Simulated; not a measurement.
# Single-point calculation, with input and output: WHS2

WHS2 (slab, 4 atoms in the cell), computed with DFT, PBE, dispersion d3bj, plane waves, PAW, PAW set soft_1, spin-polarised.

The structure derives from an entry of the Crystallography Open Database.

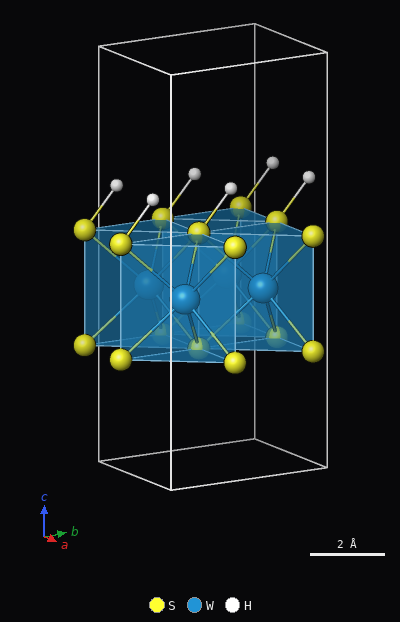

*The structure as given in the input (polyhedral view of the 2 × 2 repeat of the cell, with the vacuum cut short, seen slightly off an axis; polyhedra are completed across the faces of the cell). An atom can appear more than once, as a periodic image.*

Input
```yaml
crystal:
  lattice:
    - [3.1595457497, 0.0, 0.0]
    - [-1.5797728749, 2.7362468836, 0.0]
    - [0.0, 0.0, 18.652128786]
  atoms:
    - { symbol: S, position: [0.3333333333, 0.6666666667, 0.2144527333] }
    - { symbol: W, position: [0.6666666667, 0.3333333333, 0.2989505582] }
    - { symbol: S, position: [0.3333333333, 0.6666666667, 0.3834483918] }
    - { symbol: H, position: [0.5, 1.0, 0.4464470058], spin: 1.0 }
kpoints:
  mp_grid: { grid: [9, 9, 1] }
hamiltonian:
  xc: pbe
  pseudopotentials: { kind: paw, paw: { folder: soft_1 } }
  dispersion: d3bj
scf:
  occupations: { method: methfessel_paxton, width: 0.2 }
output:
  forces: true
  eigenvalues: true
magnetization:
  spin_polarized: true
efield:
  axis: 3
  dipole_correction: true
  ramp_width: 0.04
```

Hardware: 1 thread of Arm Neoverse N1, 24 GiB of memory available, shared host.

Command:
```bash
dft run input.yaml --threads 1 --pin off --max-ram 3072MiB --backend cpu --events-out ev --progress --plain --runs-dir out
```

Output
```
Engine: dft, aarch64-unknown-linux-gnu
Pseudopotentials: kind: paw
Pseudopotential: S, paw, valence charge 6, recommended cutoff 420 eV (normal), [file]
Pseudopotential: W, paw, valence charge 14, recommended cutoff 420 eV (normal), [file]
Pseudopotential: H, paw, valence charge 1, recommended cutoff 420 eV (normal), [file]
Functional definition: PBE
  parameter kappa = 0.804
  parameter beta = 0.06672455060314922
  exchange = pbe_x(kappa = kappa, mu = beta*pi^2/3)
  correlation = pbe_c(beta = beta)
Crystal: 4 atoms, lattice volume = 161.253 Å³
Basis set: ecut = 420 eV, 3135 PW (Γ), exchange–correlation on 48×48×250 points (8 copies of the dense FFT grid, shifted against one another)
Bands: 18, of which v1, the nominal top of the filled ones, is band 14 counted from 1 (13 counted from 0)
Symmetry: 2 space group operations
k-points: 25 of 81 (time reversal used)
Non-local potential: S, projectors of the file, l = 0: 2, l = 1: 2, l = 2: 1
Non-local potential: W, projectors of the file, l = 0: 3, l = 1: 2, l = 2: 2, l = 3: 1
Non-local potential: H, projectors of the file, l = 0: 2, l = 1: 1
PAW form: soft (Blöchl's): semilocal exchange-correlation on the pseudo side does not see the compensation charge
PAW one-centre angular grid: S, 110 points (default); XC on 64 Gauss nodes
PAW one-centre angular grid: W, 590 points (default); XC on 64 Gauss nodes
PAW one-centre angular grid: H, 110 points (default); XC on 64 Gauss nodes
Initial density: superposition of atomic densities (neutral atoms: chi_scale 0, normalization atom)
Starting moments: Σ|m| = 1 μB on 1 of 4 sites
Initial wavefunctions: pseudopotential atomic-orbital guess
Functional: x = pbe(κ = 0.804, μ = 0.2195149727645171), c = pbe(β = 0.06672455060314922)
SCF iter   1: F=—  HF=-12207.294525 eV  |F-HF|=—  |Δ(HF+E_count)|=         —  Δρ=1.80e-2 (↑1.48e-2 ↓1.80e-2)  dr2=1.67e0  dr2_m=1.27e-1  M=0.787 μB ∫|m|=0.837 μB  β_m=0.30  ethr=3.10e-3  p=0.000 e·Å  D=1.56e-6 V/Å  ΔV_dip=-0.00 eV  dr2_dipole=1.23e-1  V_vac-E_F(+/−)=5.21/5.21 eV  ⟨swp⟩=10.0  Hψ=6903  notcnv=0
efield: sawtooth ramp at fractional position 0.8104 (placed from the atoms, in the widest stretch of the axis that holds none; the zero of the levels goes with the place), width 0.0400; the density the first Hamiltonian is built on has a dipole p = 0.000 e·Å; the dipole correction subtracts the counter field D = 1.56e-6 V/Å, which shifts the + side's vacuum level by -0.00 eV against the − side's; the planar-averaged density in the ramp window peaks in size at 1.6e-6 e/Å³
preconditioner: auto → LDOS  [metal: Δε(μ)=0.037 eV  Ē_g=9.348 eV  σ=0.200 eV  W_gap=0.15  n_scr=12 (ndim 8)  ℏωp=12.7 eV  f_vac=0.605  D(μ)=1.43/eV (n_scr^D=6)]
spin=Collinear: LDOS preconditioning applied to the charge; magnetization (m = ρ↑ − ρ↓) channel mixes plain (no charge-response kernel on spin).
SCF iter   2: F=—  HF=-12207.191745 eV  |F-HF|=—  |Δ(HF+E_count)|=   1.03e-1  S|Δr|=    0.00e0  Δρ=1.31e-2 (↑9.97e-3 ↓1.31e-2)  dr2=6.34e-1  dr2_m=8.55e-2  M=0.730 μB ∫|m|=0.774 μB  β_m=0.30  ethr=3.10e-3  p=-0.002 e·Å  D=-1.74e-3 V/Å  ΔV_dip=0.03 eV  dr2_dipole=7.03e-2  V_vac-E_F(+/−)=4.90/4.87 eV  ⟨swp⟩=2.7  Hψ=1816  notcnv=0  defer=2  κ⁻¹=1.0e0(r=1)
SCF iter   3: F=—  HF=-12207.171694 eV  |F-HF|=—  |Δ(HF+E_count)|=   2.01e-2  S|Δr|=    0.00e0  Δρ=7.92e-3 (↑5.99e-3 ↓7.92e-3)  dr2=7.16e-2  dr2_m=5.70e-2  M=0.680 μB ∫|m|=0.721 μB  β_m=0.30  ethr=2.35e-3  p=0.007 e·Å  D=7.31e-3 V/Å  ΔV_dip=-0.14 eV  dr2_dipole=1.55e-2  V_vac-E_F(+/−)=4.33/4.46 eV  ⟨swp⟩=2.5  Hψ=1530  notcnv=0  defer=2  κ⁻¹=1.1e-2(r=2)
SCF iter   4: F=—  HF=-12207.216332 eV  |F-HF|=—  |Δ(HF+E_count)|=   4.46e-2  S|Δr|=    0.00e0  Δρ=5.47e-3 (↑4.63e-3 ↓5.47e-3)  dr2=5.42e-3  dr2_m=3.69e-2  M=0.633 μB ∫|m|=0.670 μB  β_m=0.30  ethr=2.65e-4  p=0.027 e·Å  D=3.05e-2 V/Å  ΔV_dip=-0.57 eV  dr2_dipole=4.35e-4  V_vac-E_F(+/−)=3.98/4.55 eV  ⟨swp⟩=2.0  Hψ=1494  notcnv=0  defer=2  κ⁻¹=2.5e-3(r=3)
SCF iter   5: F=—  HF=-12207.249087 eV  |F-HF|=—  |Δ(HF+E_count)|=   3.28e-2  S|Δr|=    0.00e0  Δρ=4.49e-3 (↑3.80e-3 ↓4.49e-3)  dr2=2.95e-3  dr2_m=2.48e-2  M=0.581 μB ∫|m|=0.618 μB  β_m=0.30  ethr=2.01e-5  p=0.030 e·Å  D=3.37e-2 V/Å  ΔV_dip=-0.63 eV  dr2_dipole=1.14e-4  V_vac-E_F(+/−)=3.92/4.55 eV  ⟨swp⟩=2.1  Hψ=1599  notcnv=0  defer=1  κ⁻¹=4.3e-4(r=4)
SCF iter   6: F=—  HF=-12207.271427 eV  |F-HF|=—  |Δ(HF+E_count)|=   2.23e-2  S|Δr|=    0.00e0  Δρ=3.64e-3 (↑3.27e-3 ↓3.64e-3)  dr2=5.68e-4  dr2_m=1.75e-2  M=0.529 μB ∫|m|=0.565 μB  β_m=0.30  ethr=1.09e-5  p=0.036 e·Å  D=3.99e-2 V/Å  ΔV_dip=-0.74 eV  dr2_dipole=1.19e-5  V_vac-E_F(+/−)=3.83/4.58 eV  ⟨swp⟩=2.2  Hψ=1399  notcnv=0  defer=1  κ⁻¹=8.5e-5(r=5)
SCF iter   7: F=—  HF=-12207.286253 eV  |F-HF|=—  |Δ(HF+E_count)|=   1.48e-2  S|Δr|=    0.00e0  Δρ=3.07e-3 (↑2.85e-3 ↓3.07e-3)  dr2=2.29e-4  dr2_m=1.29e-2  M=0.478 μB ∫|m|=0.514 μB  β_m=0.30  ethr=2.10e-6  p=0.038 e·Å  D=4.22e-2 V/Å  ΔV_dip=-0.79 eV  dr2_dipole=5.38e-6  V_vac-E_F(+/−)=3.80/4.59 eV  ⟨swp⟩=3.0  Hψ=1708  notcnv=0  defer=1  κ⁻¹=6.4e-5(r=6)
SCF iter   8: F=—  HF=-12207.296994 eV  |F-HF|=—  |Δ(HF+E_count)|=   1.07e-2  S|Δr|=    0.00e0  Δρ=2.64e-3 (↑2.55e-3 ↓2.64e-3)  dr2=1.36e-4  dr2_m=9.95e-3  M=0.430 μB ∫|m|=0.465 μB  β_m=0.30  ethr=8.48e-7  p=0.039 e·Å  D=4.39e-2 V/Å  ΔV_dip=-0.82 eV  dr2_dipole=1.22e-6  V_vac-E_F(+/−)=3.78/4.60 eV  ⟨swp⟩=3.0  Hψ=1721  notcnv=0  defer=1  κ⁻¹=1.4e-6(r=7)
SCF iter   9: F=—  HF=-12207.305185 eV  |F-HF|=—  |Δ(HF+E_count)|=   8.19e-3  S|Δr|=    0.00e0  Δρ=2.32e-3 (↑2.31e-3 ↓2.32e-3)  dr2=1.01e-4  dr2_m=7.91e-3  M=0.385 μB ∫|m|=0.419 μB  β_m=1.03  ethr=5.04e-7  p=0.040 e·Å  D=4.44e-2 V/Å  ΔV_dip=-0.83 eV  dr2_dipole=7.78e-6  V_vac-E_F(+/−)=3.77/4.60 eV  ⟨swp⟩=3.1  Hψ=1789  notcnv=0  defer=1
Mixer restart at iter 9: flushing history
spin-set hold released at iteration 9 (site moments contracting): the magnetisation degrees of freedom join the quasi-Newton model from the next iteration; the mixer history was flushed
SCF iter  10: F=—  HF=-12207.323698 eV  |F-HF|=—  |Δ(HF+E_count)|=   1.85e-2  S|Δr|=    0.00e0  Δρ=1.63e-3 (↑1.63e-3 ↓1.51e-3)  dr2=9.37e-4  dr2_m=3.53e-3  M=0.250 μB ∫|m|=0.282 μB  β_m=0.56  ethr=3.73e-7  p=0.040 e·Å  D=4.44e-2 V/Å  ΔV_dip=-0.83 eV  dr2_dipole=1.60e-4  V_vac-E_F(+/−)=3.77/4.60 eV  ⟨swp⟩=4.3  Hψ=2432  notcnv=0  defer=1
density mixer auto → msr1: a metal under ldos (density of states about μ 0.86 of a free-electron gas's, 12 screened modes)
SCF iter  11: F=—  HF=-12207.332424 eV  |F-HF|=—  |Δ(HF+E_count)|=   8.73e-3  S|Δr|=    0.00e0  Δρ=1.15e-3 (↑1.15e-3 ↓9.63e-4)  dr2=8.41e-4  dr2_m=1.60e-3  M=0.174 μB ∫|m|=0.199 μB  β_m=0.78  ethr=3.73e-7  p=0.040 e·Å  D=4.49e-2 V/Å  ΔV_dip=-0.84 eV  dr2_dipole=1.83e-4  V_vac-E_F(+/−)=3.76/4.60 eV  ⟨swp⟩=3.9  Hψ=2347  notcnv=0  defer=1
SCF iter  12: F=—  HF=-12207.338843 eV  |F-HF|=—  |Δ(HF+E_count)|=   6.42e-3  S|Δr|=    0.00e0  Δρ=3.44e-4 (↑3.44e-4 ↓2.94e-4)  dr2=3.08e-4  dr2_m=1.22e-4  M=0.066 μB ∫|m|=0.075 μB  β_m=0.82  ethr=3.73e-7  p=0.041 e·Å  D=4.57e-2 V/Å  ΔV_dip=-0.85 eV  dr2_dipole=3.50e-5  V_vac-E_F(+/−)=3.75/4.61 eV  ⟨swp⟩=4.2  Hψ=2544  notcnv=0  defer=1
SCF iter  13: F=—  HF=-12207.339410 eV  |F-HF|=—  |Δ(HF+E_count)|=   5.67e-4  S|Δr|=    0.00e0  Δρ=1.60e-4 (↑1.60e-4 ↓1.18e-4)  dr2=9.22e-5  dr2_m=2.09e-5  M=0.029 μB ∫|m|=0.032 μB  β_m=0.78  ethr=3.73e-7  p=0.040 e·Å  D=4.54e-2 V/Å  ΔV_dip=-0.85 eV  dr2_dipole=1.56e-5  V_vac-E_F(+/−)=3.75/4.60 eV  ⟨swp⟩=3.1  Hψ=2123  notcnv=0  defer=1
SCF iter  14: F=—  HF=-12207.339412 eV  |F-HF|=—  |Δ(HF+E_count)|=   1.55e-6  S|Δr|=    0.00e0  Δρ=3.98e-5 (↑3.92e-5 ↓3.98e-5)  dr2=8.94e-6  dr2_m=1.09e-6  M=0.005 μB ∫|m|=0.005 μB  β_m=0.81  ethr=3.42e-7  p=0.041 e·Å  D=4.58e-2 V/Å  ΔV_dip=-0.85 eV  dr2_dipole=3.07e-7  V_vac-E_F(+/−)=3.75/4.60 eV  ⟨swp⟩=3.4  Hψ=1915  notcnv=0  defer=1
SCF iter  15: F=—  HF=-12207.339417 eV  |F-HF|=—  |Δ(HF+E_count)|=   4.87e-6  S|Δr|=    0.00e0  Δρ=1.43e-5 (↑1.23e-5 ↓1.43e-5)  dr2=1.51e-6  dr2_m=9.77e-8  M=-0.001 μB ∫|m|=0.001 μB  β_m=0.81  ethr=3.31e-8  p=0.041 e·Å  D=4.58e-2 V/Å  ΔV_dip=-0.85 eV  dr2_dipole=1.87e-7  V_vac-E_F(+/−)=3.75/4.60 eV  ⟨swp⟩=3.0  Hψ=1877  notcnv=0
SCF iter  16: F=—  HF=-12207.339417 eV  |F-HF|=—  |Δ(HF+E_count)|=   2.85e-7  S|Δr|=    0.00e0  Δρ=6.07e-6 (↑4.64e-6 ↓6.07e-6)  dr2=3.43e-7  dr2_m=1.82e-8  M=-0.001 μB ∫|m|=0.001 μB  β_m=0.75  ethr=5.59e-9  p=0.041 e·Å  D=4.60e-2 V/Å  ΔV_dip=-0.86 eV  dr2_dipole=1.74e-8  V_vac-E_F(+/−)=3.75/4.60 eV  ⟨swp⟩=2.6  Hψ=1581  notcnv=0
SCF iter  17: F=—  HF=-12207.339417 eV  |F-HF|=—  |Δ(HF+E_count)|=   5.03e-8  S|Δr|=    0.00e0  Δρ=4.04e-6 (↑2.56e-6 ↓4.04e-6)  dr2=7.60e-8  dr2_m=1.12e-8  M=-0.001 μB ∫|m|=0.001 μB  β_m=0.87  ethr=3.70e-10  p=0.041 e·Å  D=4.60e-2 V/Å  ΔV_dip=-0.86 eV  dr2_dipole=3.17e-8  V_vac-E_F(+/−)=3.74/4.60 eV  ⟨swp⟩=6.4  Hψ=4939  notcnv=0
SCF iter  18: F=—  HF=-12207.339417 eV  |F-HF|=—  |Δ(HF+E_count)|=   5.43e-8  S|Δr|=    0.00e0  Δρ=1.92e-6 (↑1.67e-6 ↓1.92e-6)  dr2=1.68e-8  dr2_m=3.45e-9  M=-0.000 μB ∫|m|=0.000 μB  β_m=0.94  ethr=2.81e-10  p=0.041 e·Å  D=4.60e-2 V/Å  ΔV_dip=-0.86 eV  dr2_dipole=9.01e-10  V_vac-E_F(+/−)=3.74/4.60 eV  ⟨swp⟩=5.0  Hψ=3203  notcnv=0
SCF iter  19: F=—  HF=-12207.339417 eV  |F-HF|=—  |Δ(HF+E_count)|=   1.54e-8  S|Δr|=    0.00e0  Δρ=6.87e-7 (↑6.37e-7 ↓6.87e-7)  dr2=3.96e-9  dr2_m=3.08e-10  M=-0.000 μB ∫|m|=0.000 μB  β_m=0.90  ethr=6.21e-11  p=0.041 e·Å  D=4.60e-2 V/Å  ΔV_dip=-0.86 eV  dr2_dipole=8.03e-10  V_vac-E_F(+/−)=3.74/4.60 eV  ⟨swp⟩=4.7  Hψ=3101  notcnv=0
SCF iter  20: F=—  HF=-12207.339417 eV  |F-HF|=—  |Δ(HF+E_count)|=   1.65e-9  S|Δr|=    0.00e0  Δρ=2.02e-7 (↑1.98e-7 ↓2.02e-7)  dr2=1.62e-10  dr2_m=3.31e-11  M=-0.000 μB ∫|m|=0.000 μB  β_m=0.89  ethr=1.47e-11  p=0.041 e·Å  D=4.60e-2 V/Å  ΔV_dip=-0.86 eV  dr2_dipole=6.71e-13  V_vac-E_F(+/−)=3.74/4.60 eV  ⟨swp⟩=3.1  Hψ=2258  notcnv=0
SCF iter  21: F=-12207.339417 eV  HF=-12207.339417 eV  |F-HF|=3.09e-11  |Δ(HF+E_count)|=  3.02e-10  S|Δr|=    0.00e0  Δρ=7.67e-8 (↑5.65e-8 ↓7.67e-8)  dr2=2.35e-11  dr2_m=2.48e-12  M=-0.000 μB ∫|m|=0.000 μB  ethr=1.00e-12  p=0.041 e·Å  D=4.60e-2 V/Å  ΔV_dip=-0.86 eV  dr2_dipole=1.66e-17  V_vac-E_F(+/−)=3.74/4.60 eV  ⟨swp⟩=3.0  Hψ=1890  notcnv=0
SCF 1 converged in 21 iterations: F = -12207.339417 eV  dr2 = 2.35e-11
  greatest PAW one-centre occupation: 0.999 electrons in one spin orbital (limit 2), on the W atom at site 1 (counted from 0), in its partial waves of l = 0
```

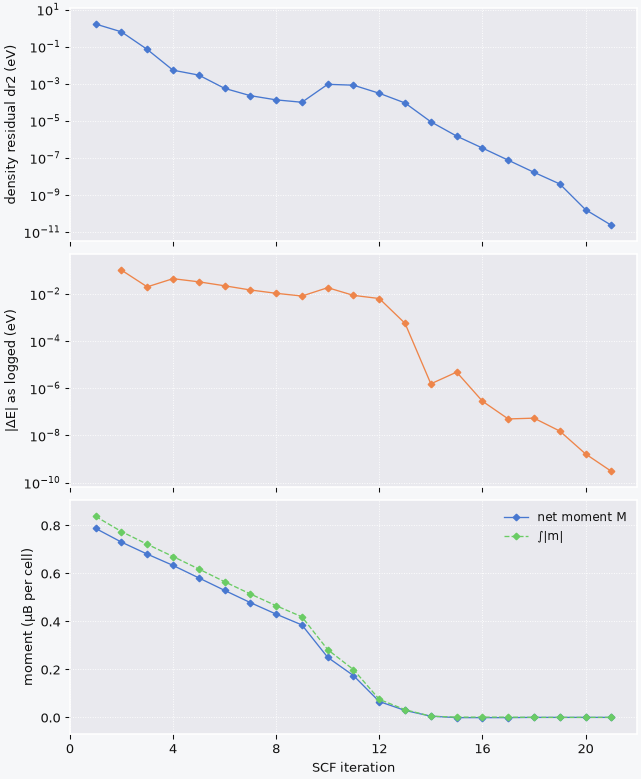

*Convergence of the self-consistent field: density residual dr2, size of the energy change and magnetic moment against the SCF iteration.*

The residual comes down, with one marked jump up, by a factor of about 9, at step 10. The net moment goes from 0.8 to 0.0 μB per cell, and ∫|m| falls to zero.

```
WARN: the starting moments were not kept: the SCF closed with an absolute magnetisation of 1.1e-5 μB, where they sum to 1 μB in size (1 site). That is at most 0.1 of that sum. Measured as dr2_m measures the in/out step, that magnetisation stands 2.3e-11 eV from none, at or under the dr2_threshold of 1.0e-7 eV: it is no larger than a step whose dr2_m would equal this threshold. The system may hold no moment; this SCF shows only that its start led to no more than that. To try another start: raise the starting moments (crystal.atoms[].spin, magnetization.per_species, magnetization.initial_magnetization, or on a non-collinear deck that types none of these the spinor_matrix: blocks that start its atoms; where the total moment is fixed, keep their sum and leave initial_magnetization as it is; typed ones take the place of any that the run laid by itself, positive ones on a crystal's lanthanoids without a Hubbard term where scf.initial_density.shell_occupations: [] is typed) or, if the notice of its spin-set hold's release reads "site moments contracting" or "site moments show no strong build", lengthen the hold (scf.mixing.spin_hold: { on: { confirm: 4 } }). Each may lead to a state that holds a moment. A second SCF, from the converged charge density, with the starting moments and any scf.initial_density.shell_occupations laid on it anew, would have followed, and was not run: the deck does not ask for one (magnetization.retry_lost_moments is false, the default). To let it run, set magnetization.retry_lost_moments: true and run the deck again, where that key's refused combinations let it; where memory then withholds it, that run's warning says so.
this state was not tested for a lower state beside it, because cold or Methfessel-Paxton smearing, or corrected tetrahedra, fill the levels in a way that the test cannot read (fill_not_monotonic; see scf.lower_state_search)
SCF converged after 21 iterations
Magnetization: -0.0000 μB (13.5000 up, 13.5000 down)
Absolute magnetization: 0.0000 μB (∫|ρ↑−ρ↓|, with the PAW one-centre terms)
Spin contamination: 0.0000 ħ² per cell (⟨S²⟩ above its minimum at these occupations)
Per-site moments (μB) at R_I (Å): [(9.994763006677675e-9, 0.9944206520779625), (-2.667422924395155e-6, 0.9944206520779625), (-3.6397287658829715e-7, 0.6135937195162998), (-2.1574196969302782e-6, 0.6135937195162998)]
Free energy (F): -12207.339417 eV
Harris-Foulkes:  -12207.339417 eV  (|F-HF|=3.09e-11)
Internal energy: -12207.342369 eV  (E = F + TS)
E sigma→0 (E₀):  -12207.340155 eV
Entropy (-TS):   0.002952 eV (0.738 meV/atom)
Fermi energy:    1.523670 eV
Dipole field:    D = 0.046041 V/Å  (p = 0.041029 e·Å, saw-weighted, corrected)
Work function:   Φ+ = 3.7443 eV   Φ− = 4.6031 eV
Levels:          The Fermi level and band energies are counted from a zero that moves with the ramp; work functions are not
--- Per-component energies (eV) ---
  E_band       = -477.317677
  E_kinetic    = 650.534125
  E_local      = -14870.622814  (includes V_loc(G=0)·N_el)
  E_nonlocal   = 44.505244
  E_hartree    = 7144.552684
  E_xc         = -455.096014
  E_vxc        = -409.322033  (∫ρ·V_xc dr)
  E_paw        = -9795.414029  (= ΣΔE_a)
  E_vpaw       = -182.122460  (= ΣTr[D̂ρ^β])
  E_aug_tail   = -0.000692  (compensation charges beyond the density's cutoff)
  E_efield     = 0.000944  (sawtooth field / dipole correction)
  E_vefield    = 0.605582  (∫n·V_field dr)
  E_ewald      = 5075.224043
  E_disp       = -1.025861  (pairwise vdW)
  E_smearing   = 0.002952  (= −TS)
  E_closure    = -0.000000  (closes the sum)
  Σ components = -12207.339417   (vs F -12207.339417, Δ=0.00e0)
--- Forces (eV/Å), atoms counted from 1 ---
  atom   1  S     -0.00000000     0.03015609    -0.11106448
  atom   2  W     -0.00000000     0.07417137    -1.25998307
  atom   3  S     -0.00000000     0.34276441     1.37202743
  atom   4  H      0.00000000    -0.44708545    -0.00098183
  max |Σ_I F_I| component: 6.42e-6 eV/Å
--- Band table (eV; the first three rows and the last of 50) ---
  k-point 0 ↑: bands = ["-73.5836", "-37.9131", "-37.7192", "-37.6531", "-15.3216", "-13.4290", "-7.5196", "-3.8451", "-2.7509", "-2.7077", "-1.6037", "-1.4850", "-0.3969", "2.1845", "2.7249", "3.1750", "3.2412", "3.4714"]
  k-point 1 ↑: bands = ["-73.5814", "-37.9066", "-37.7615", "-37.6633", "-15.1340", "-13.3231", "-7.3464", "-3.9434", "-3.2237", "-2.5945", "-1.9882", "-1.7726", "-0.3402", "1.6822", "2.7767", "2.9372", "3.3956", "3.8990"]
  k-point 2 ↑: bands = ["-73.5758", "-37.9063", "-37.8506", "-37.6889", "-14.6271", "-13.0289", "-7.0011", "-4.4583", "-3.9956", "-2.7479", "-2.6058", "-1.9291", "-0.7011", "1.3251", "2.6216", "3.0449", "4.0119", "4.3478"]
  k-point 24 ↓: bands = ["-73.5667", "-37.9362", "-37.8748", "-37.8199", "-13.7479", "-12.3914", "-6.5181", "-5.6815", "-4.8090", "-3.9972", "-2.9151", "-1.9774", "-0.7584", "1.5540", "2.7139", "3.3497", "3.7395", "5.9415"]
```

Key numbers

| quantity | value |
| --- | --- |
| outcome | converged |
| electrons treated | 27 |
| free energy | −12207.3394 eV |
| Fermi energy | 1.524 eV |
| gap on the k-point mesh | none (metallic) |
| net moment of the cell | 0.00 μB |
| integrated absolute moment | 0.00 μB |
| largest force (length of the vector) | 1.414 eV/Å |
| wall time | 48 s |
| peak memory | 0.41 GiB |

Settings chosen away from the usual ones: scf.occupations.method set to methfessel_paxton (from gaussian); scf.occupations.width set to 0.2 (from 0.05); basis.ecutwfc removed. These settings are looser than, or depart from, a standard set-up, so the numbers are not reference values for this system. The program warns: some starting moments were not kept; the state was not tested for a lower one. Spin–orbit coupling is left out, which matters for W.
